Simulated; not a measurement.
## Electronic structure of CsSnI$_{3}$ in real space

Input file:

```
crystal:
  lattice:
    - [6.2831703419, 0.0, 0.0]
    - [0.0, 6.2831703419, 0.0]
    - [0.0, 0.0, 6.2831703419]
  atoms:
    - { symbol: Cs, position: [0.0, 0.0, 0.0] }
    - { symbol: Sn, position: [0.5, 0.5, 0.5] }
    - { symbol: I, position: [0.0, 0.5, 0.5] }
    - { symbol: I, position: [0.5, 0.0, 0.5] }
    - { symbol: I, position: [0.5, 0.5, 0.0] }
basis:
  ecutwfc: 420
kpoints:
  mp_grid: { grid: [6, 6, 6] }
hamiltonian:
  xc: pbe
scf:
  occupations: { method: gaussian, width: 0.05 }
output:
  forces: true
  stress: true
  eigenvalues: true
  write_density: true
  write_potential: true
  elf: true
  volumetric_format: npy
```

Command:

```sh
dft run input.yaml --threads 1 --pin off --max-ram 2048MiB --backend cpu --events-out ev --progress --plain --runs-dir out
```

Below, planes, directions and counts refer to the conventional cell (a = 6.28 Å, b = 6.28 Å, c = 6.28 Å, α = 90.00°, β = 90.00°, γ = 90.00°).

Space group Pm-3m.

Method: DFT PBE, scalar-relativistic, plane waves, PAW.

Core electrons are frozen (PAW), and the valence fields are smoothed inside the atomic spheres.

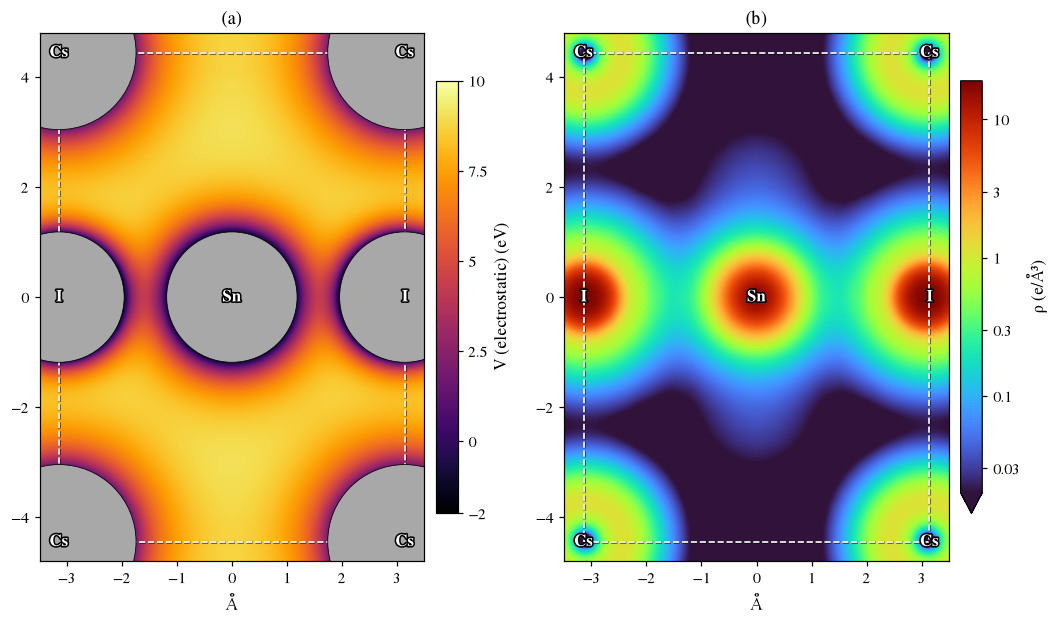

Figure 1. (a) electrostatic potential (local pseudopotential plus Hartree) felt by an electron; (b) valence electron density on the (011) plane of the conventional cell. Grey discs cover the atomic cores in the potential map.

What do the fields say about this system?

Answer. The section cuts through Cs, Sn and I sites.
Sn–I (3.14 Å): the density is about 0.21 e/Å³ at the midpoint.
Cs–I (4.44 Å): the density is about 0.02 e/Å³ at the midpoint.
The density dies away to nearly zero in the voids.
Outside the cores the potential energy rises away from the atoms and is highest about 2.4 Å from the nearest atoms; its zero is arbitrary.

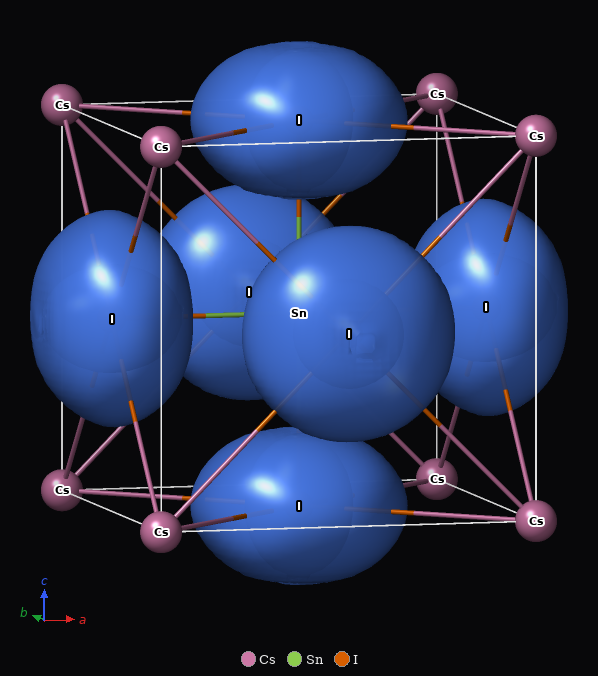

Figure 2. Isosurface of the ELF at 0.65 (blue), seen slightly off an axis. Core shells and regions of very low density are left out. Sticks mark near contacts.

Describe the localisation domains.

Answer. At this value the surface marks out three regions wrapped around I (the valence shell of each), counted in one cell of 5 atoms. Any copies at cell faces, edges or corners count once.


Sn–I (3.14 Å): the ELF peaks at about 0.65 in the valence shell of I, 1.3 Å from its nucleus, and drops to about 0.30 between the two atoms. Cs–I (4.44 Å): the ELF peaks at about 0.80 in the valence shell of I, 1.4 Å from its nucleus, and drops to about 0 between the two atoms; an ionic contact with no shared pair.

Does the calculation give a band gap?

Answer. It is gapped, with a Kohn–Sham gap of 0.48 eV on the k-point mesh (the band edges may lie off the mesh, which would make the gap smaller).

The PBE single point behind this (5 atoms in its input) took 20 s of wall time on one thread of Arm Neoverse V1, with a peak memory of 0.53 GiB. The host was shared, and the program was a development build.
